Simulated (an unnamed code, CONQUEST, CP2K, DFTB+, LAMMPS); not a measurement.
# Running liquid tetrahydrofuran at 300 K (117 atoms) with CONQUEST

Wanted: CONQUEST inputs and outputs for liquid tetrahydrofuran at 300 K (117 atoms), checked against a plane-wave reference.

Program: CONQUEST 1.3. Level of theory: the method is named at each step. Results are calculated unless marked as measured.

### Step 1. The structure

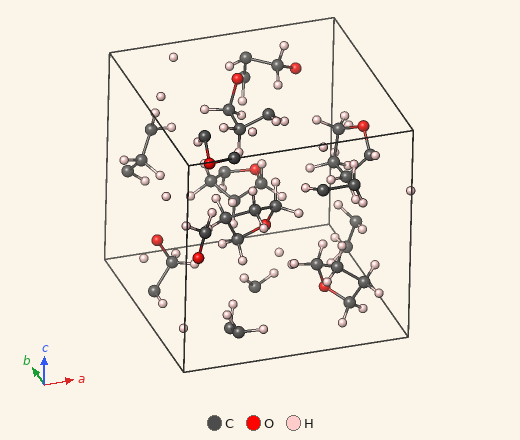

The starting structure, seen slightly off an axis (carbon dark grey, oxygen red, hydrogen pink). Bonds to atoms that aren't drawn are left out. Some periodic images of atoms are drawn too.

The cell holds 117 atoms: 36 C, 9 O and 72 H. Cell: a = 10.658 Å, b = 10.658 Å, c = 10.658 Å, α = 90.0°, β = 90.0°, γ = 90.0°. 9 tetrahydrofuran placed at random, at 0.89 g/cm³; overlaps pushed apart, then 10 ps at 450 K with MMFF94 bonds, angles, torsions, charges and radii (Halgren, J. Comput. Chem. 17, 490 (1996)) in harmonic and 12-6 forms. Snapshot after 20 ps at 300 K and fixed volume.

The yardstick, on the same geometry:

* method: Kohn-Sham DFT, PBE, PAW, plane waves (unnamed code); cutoff 420 eV, Γ point, fermi-dirac smearing of 0.05 eV; PAW set soft_2
* r.m.s. force component: 0.8228 eV/Å
* longest force: 4.54 eV/Å
* pressure: 2.383 GPa
* gap (highest filled to lowest empty level): 4.063 eV
* SCF cycles: 9
* time: 12 s on 4 threads of Intel Xeon Platinum 8375C at 2.90GHz (Ice Lake), shared host
* CPU time: 40 s

### Step 2. PBE, grid 120 Ha

Method: Kohn-Sham DFT, PBE, norm-conserving pseudopotentials, pseudo-atomic orbitals (double zeta with polarisation), diagonalisation.

The .ion files beside the input carry potential, basis and functional.

Conquest_input

```
IO.Title cell
IO.Coordinates coords.dat
IO.FractionalAtomicCoords T
IO.Iprint 1
General.NumberOfSpecies 3
AtomMove.TypeOfRun static
AtomMove.CalcStress T
Grid.GridCutoff 120
DM.SolutionMethod diagon
SC.MaxIters 100
SC.LinearMixingFactor 0.3
minE.SCTolerance 1e-06
Diag.kT 0.001837
Diag.MPMesh T
Diag.GammaCentred T
Diag.MPMeshX 1
Diag.MPMeshY 1
Diag.MPMeshZ 1
%block ChemicalSpeciesLabel
1 12.011 C
2 15.999 O
3 1.008 H
%endblock
```

coords.dat

```
20.141495 0.000000 0.000000
0.000000 20.141495 0.000000
0.000000 0.000000 20.141495
117
0.40588 0.49652 0.83655 1 T T T
0.52204 0.46634 0.90474 1 T T T
0.51324 0.55803 0.02172 1 T T T
0.45524 0.67295 0.97582 2 T T T
0.40854 0.64111 0.85022 1 T T T
0.31920 0.45603 0.88034 3 T T T
0.39645 0.47549 0.73772 3 T T T
0.60270 0.49041 0.84446 3 T T T
0.51952 0.36424 0.92722 3 T T T
0.60458 0.57862 0.06124 3 T T T
0.45073 0.52001 0.09531 3 T T T
0.48056 0.68260 0.78919 3 T T T
0.31772 0.68984 0.84157 3 T T T
0.27875 0.20547 0.05512 1 T T T
0.26916 0.07520 0.10740 1 T T T
0.20875 0.01549 0.99342 1 T T T
0.13336 0.10982 0.92787 2 T T T
0.15078 0.22549 0.99367 1 T T T
0.35849 0.21008 0.98800 3 T T T
0.31072 0.26708 0.13047 3 T T T
0.21605 0.07558 0.19992 3 T T T
0.36551 0.03669 0.12612 3 T T T
0.15092 0.93317 0.01597 3 T T T
0.28347 0.99258 0.93388 3 T T T
0.08098 0.23767 0.06948 3 T T T
0.14952 0.30227 0.92414 3 T T T
0.83739 0.51703 0.59236 1 T T T
0.84232 0.37514 0.59888 1 T T T
0.93975 0.35399 0.69879 1 T T T
0.94506 0.45895 0.77982 2 T T T
0.86971 0.55492 0.72653 1 T T T
0.74385 0.54939 0.56213 3 T T T
0.91422 0.55294 0.54302 3 T T T
0.86818 0.32136 0.51316 3 T T T
0.75969 0.33385 0.62018 3 T T T
0.03290 0.35496 0.65187 3 T T T
0.92711 0.25748 0.75074 3 T T T
0.92495 0.63781 0.73509 3 T T T
0.77645 0.57044 0.77758 3 T T T
0.28528 0.31123 0.52855 1 T T T
0.38603 0.23176 0.59288 1 T T T
0.50254 0.29901 0.55562 1 T T T
0.47974 0.35811 0.43639 2 T T T
0.34852 0.33376 0.40221 1 T T T
0.27376 0.40385 0.57417 3 T T T
0.19199 0.26977 0.51467 3 T T T
0.39440 0.14148 0.55274 3 T T T
0.37084 0.22347 0.69141 3 T T T
0.58228 0.23239 0.54396 3 T T T
0.52722 0.37419 0.62533 3 T T T
0.34125 0.24608 0.34805 3 T T T
0.30928 0.41007 0.34567 3 T T T
0.58940 0.94318 0.90650 1 T T T
0.60404 0.99998 0.77898 1 T T T
0.74832 0.01493 0.77227 1 T T T
0.80076 0.91047 0.83730 2 T T T
[... 57 atom lines left out ...]
0.75482 0.40214 0.27285 3 T T T
0.59988 0.34784 0.23098 3 T T T
0.89534 0.27598 0.00608 3 T T T
0.76689 0.17135 0.01593 3 T T T
```

Command:

```
$ OMP_NUM_THREADS=1 mpirun -np 4 Conquest > output.txt
```

Numbers of over 12 decimals in the logs are rounded to 6 here.

Conquest_out:

```text
      Simulation cell dimensions:    20.1415 a0 x    20.1415 a0 x    20.1415 a0
        This calculation includes non-local pseudopotentials,
         with a maximum core radius of      6.72726398
    Job title: cell
    Job to be run: static calculation
    Ground state search:
      Support functions represented with PAO basis
      1:1 PAO to SF mapping
      Non-spin-polarised electrons
      Solving for the K matrix using diagonalisation
      Using Fermi-Dirac smearing
    Integration grid size:    100 x  100 x  100
    Integration grid spacing:  0.201 a0 x 0.201 a0 x 0.201 a0
    Number of species:  3
    --------------------------------------------------------
    |   #  mass (au)  Charge (e)  SF Rad (a0)  NSF  Label  |
    --------------------------------------------------------
    |   1     12.011       4.000        6.647   13  C      |
    |   2     15.999       6.000        5.237   13  O      |
    |   3      1.008       1.000        7.050    5  H      |
    --------------------------------------------------------
          SCF tolerance:                 0.00000100
          SCF iterations:               100
    The calculation will be performed on     4 processes
    The calculation will be performed on     1 thread
    Using the default matrix multiplication kernel
    The functional used will be GGA PBE96
    set_atom_dens: In set_atomic_density, electrons :     270.000000000000
    PulayMixSC: Starting Pulay mixing, A_up =  0.300 A_dn =  0.300
    PulayMixSC: Spin non-polarised calculation.
          Harris-Foulkes Energy            :      -408.967065 Ha
    PulayMixSC: Pulay iteration     1 residual:              0.35751E-02
          Harris-Foulkes Energy            :      -407.740025 Ha
    PulayMixSC: Pulay iteration     2 residual:              0.20940E-02
          Harris-Foulkes Energy            :      -407.398196 Ha
    PulayMixSC: Pulay iteration     3 residual:              0.84051E-03
          Harris-Foulkes Energy            :      -407.360740 Ha
    PulayMixSC: Pulay iteration     4 residual:              0.15164E-03
          Harris-Foulkes Energy            :      -407.359230 Ha
    PulayMixSC: Pulay iteration     5 residual:              0.47777E-04
          Harris-Foulkes Energy            :      -407.358994 Ha
    PulayMixSC: Pulay iteration     6 residual:              0.16513E-04
          Harris-Foulkes Energy            :      -407.358988 Ha
    PulayMixSC: Pulay iteration     7 residual:              0.50205E-05
          Harris-Foulkes Energy            :      -407.358987 Ha
    PulayMixSC: Pulay iteration     8 residual:              0.14172E-05
          Harris-Foulkes Energy            :      -407.358987 Ha
    PulayMixSC: Pulay iteration     9 residual:              0.47045E-06
    PulayMixSC: Reached SCF tolerance of  0.47045E-06 after      9 iterations
      | Number of electrons      =       270.000103
      |* Harris-Foulkes energy   =      -407.358987 Ha
      |* DFT total energy        =      -407.358987 Ha
    force: Forces on atoms (Ha/a0)
    force:  Atom   X              Y              Z
    force:     1  -0.0363044070   0.0403671439   0.0058811246
    force:     2   0.0057186859  -0.0104444460   0.0267658277
    force:     3  -0.0085500992  -0.0134810821  -0.0234234419
    force:     4  -0.0000489221  -0.0217383414  -0.0041901493
    force:     5  -0.0055040919   0.0056247905   0.0151848013
    force:     6   0.0040367362   0.0034651342   0.0028037785
    force:     7   0.0067861768  -0.0087222381  -0.0196496030
    force:     8   0.0095646921  -0.0026943833   0.0023858869
    force:     9   0.0133116943   0.0033528819   0.0072494148
    force:    10   0.0169079476   0.0042963491   0.0080217207
    force:    11  -0.0012146277  -0.0068037405   0.0053007964
    force:    12   0.0006638068   0.0025931400  -0.0182758040
    force:    13  -0.0053821661   0.0023135563  -0.0068678004
    force:    14   0.0164799151   0.0214897909   0.0062102231
    force:    15   0.0045347893  -0.0053049625   0.0115309287
    force:    16  -0.0349995119   0.0014620982   0.0249868835
    force:    17  -0.0055278239  -0.0091178173   0.0071325514
    force:    18   0.0245585285  -0.0011929634   0.0032688336
    force:    19  -0.0031093981  -0.0007623712  -0.0086761319
    force:    20  -0.0059663311   0.0190000497   0.0084204630
    force:    21   0.0012404410  -0.0048861811  -0.0149915321
    force:    22  -0.0084774472  -0.0016803721  -0.0001082941
    force:    23  -0.0068702897  -0.0064263003  -0.0032472070
    force:    24   0.0326919371  -0.0193635683  -0.0338727446
[...]
force:   110   0.0141117453  -0.0305436201   0.0014202706
    force:   111   0.0089055748  -0.0111231966   0.0045992506
    force:   112   0.0018961537   0.0026023559   0.0027169488
    force:   113  -0.0049806888  -0.0082167608  -0.0005346888
    force:   114  -0.0042344778   0.0093926386   0.0200543603
    force:   115   0.0086320617  -0.0074142722   0.0019987155
    force:   116   0.0080935975  -0.0037940879  -0.0045295492
    force:   117  -0.0162152594  -0.0168782943  -0.0157493569
    force: Maximum force :        0.08790095(Ha/a0) on atom        92 in z direction
    force: Force Residual:        0.03054683 Ha/a0
    force: Total stress:         -4.07420557    -4.62546331    -4.46703909 GPa
    force: Average pressure:      4.38890266 GPa
    get_E_and_F: Change in energy during last step of electronic optimisation:  0.98805E-07
```

Banners, paths, timers and routine set-up lines are dropped from the logs unmarked, and long logs keep their key lines alone; longer cuts are marked.

Compared with the plane-wave run:

```
r.m.s. force component                           : 0.9069 eV/Å
r.m.s. difference of force components            : 254 meV/Å
longest difference of force vectors              : 772.8 meV/Å
force difference over r.m.s. force               : 30.86 %
slope of forces against the reference's          : 1.06
correlation of force components                  : 0.9615
gap (highest filled to lowest empty level) : 4.222 eV
gap difference                                   : 0.1591 eV
pressure                                         : 4.389 GPa
pressure difference                              : 2.006 GPa
```

This run lies far from the reference in forces at the same functional.

Length of the force difference by element (eV/Å):

| element | atoms | mean | most |
| --- | --- | --- | --- |
| C | 36 | 0.35 | 0.65 |
| H | 72 | 0.48 | 0.77 |
| O | 9 | 0.29 | 0.36 |

Levels nearest the highest filled one (eV from it): -2.33, -2.30, -2.01, -0.59, -0.53, -0.45, -0.33, -0.29, -0.23, -0.18, -0.03, 0.00, 4.22, 4.83, 4.92, 5.09, 5.23, 5.35, 5.40, 5.54, 5.70, 5.79, 5.84, 5.93.

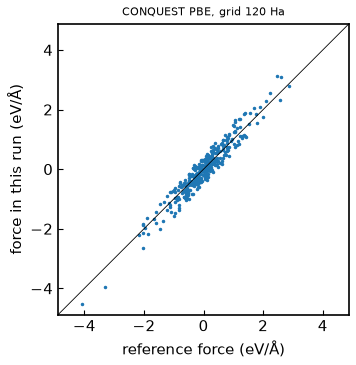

Force components against those of the reference; the line marks equality.

Local excerpt of 11 atoms (numbers count through the whole input) about C92, which bears the longest force; x, y, z are measured from there.

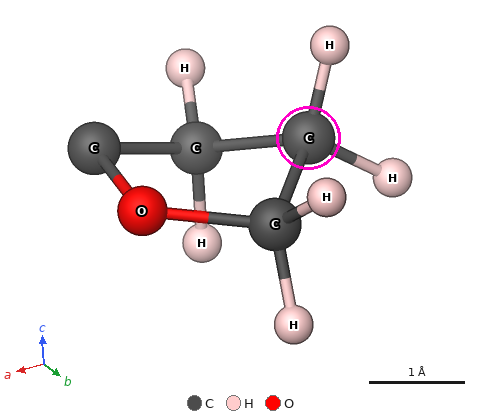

The atoms of the table, within 2.3 Å (arrows a, b, c point along x, y, z); some may hide others; the central atom is ringed.

| atom | x | y | z | distance (Å) | bonds | Fx | Fy | Fz (eV/Å) |
| --- | --- | --- | --- | --- | --- | --- | --- | --- |
| C92 | 0.00 | 0.00 | 0.00 | 0.00 | 4 | -1.63 | 0.59 | -4.52 |
| H97 | -0.33 | -0.04 | 0.97 | 1.03 | 1 | -0.84 | 0.07 | 3.13 |
| H98 | -0.92 | 0.11 | -0.68 | 1.14 | 1 | 0.46 | 0.26 | 0.84 |
| C93 | 0.66 | -1.28 | -0.44 | 1.50 | 4 | 0.57 | 0.54 | -1.66 |
| C96 | 1.03 | 1.07 | -0.30 | 1.52 | 4 | -0.48 | 0.17 | 0.97 |
| H99 | 0.62 | -1.34 | -1.59 | 2.17 | 1 | 0.09 | -0.20 | 1.08 |
| H100 | 0.26 | -2.17 | 0.03 | 2.18 | 1 | -0.37 | -0.82 | 0.14 |
| H104 | 0.89 | 1.98 | 0.33 | 2.19 | 1 | 0.20 | 0.02 | 0.08 |
| H103 | 1.06 | 1.41 | -1.33 | 2.21 | 1 | -0.39 | 0.25 | -1.05 |
| C94 | 2.04 | -0.97 | 0.07 | 2.26 | 4 | 0.58 | 0.01 | 0.74 |
| O95 | 2.28 | 0.46 | -0.03 | 2.32 | 2 | 1.07 | -0.40 | -0.08 |

Forces lie 31 % from the reference's.

### Step 3. Summary of results

| Quantity | Value |
| --- | --- |
| force difference from the reference | CONQUEST PBE, grid 120 Ha, 31 % |

**Reading.** The PBE run in local orbitals differs by 31 % (CONQUEST PBE, grid 120 Ha); basis, grid and potentials can all enter. At the same functional, the gap of CONQUEST PBE, grid 120 Ha lies 0.16 eV above the reference's 4.06 eV. In pressure, CONQUEST PBE, grid 120 Ha misses by +2.0 GPa, at the same functional. With short bonds to hydrogen, sets of potentials differ among themselves by several per cent in forces even at converged cutoffs, so the reference isn't exact here either. The network of contacts between molecules at the start is that of the classical potential that made the cell, and needn't be the one that DFT or experiment would give. The reference's PBE has no dispersion term, which matters for the binding between molecules or layers. The density was typed from a rule of thumb and may lie off the real one at this temperature. The electronic-structure runs sample only Γ, in a cell whose shortest periodic width is 11 Å.

[Also dropped from logs without a mark: logging warnings of Python, and SIESTA's first energy breakdown and zero terms.]

[Logs are printed without paths, hosts, clocks, repeated set-up lines and the standing remarks that a program may print on its own settings, such as how far it seeks lower states.]

[Hosts, paths, dates, database ids (printed as entryN), source tags and the programs' standing remarks are cut or masked in the printed files.]

[The MMFF94 radii named for the starting cell were scaled by 0.96; in molecules described by MMFF94, hydrogen bound to N, O or S took a small fixed 12-6 site in their place.]
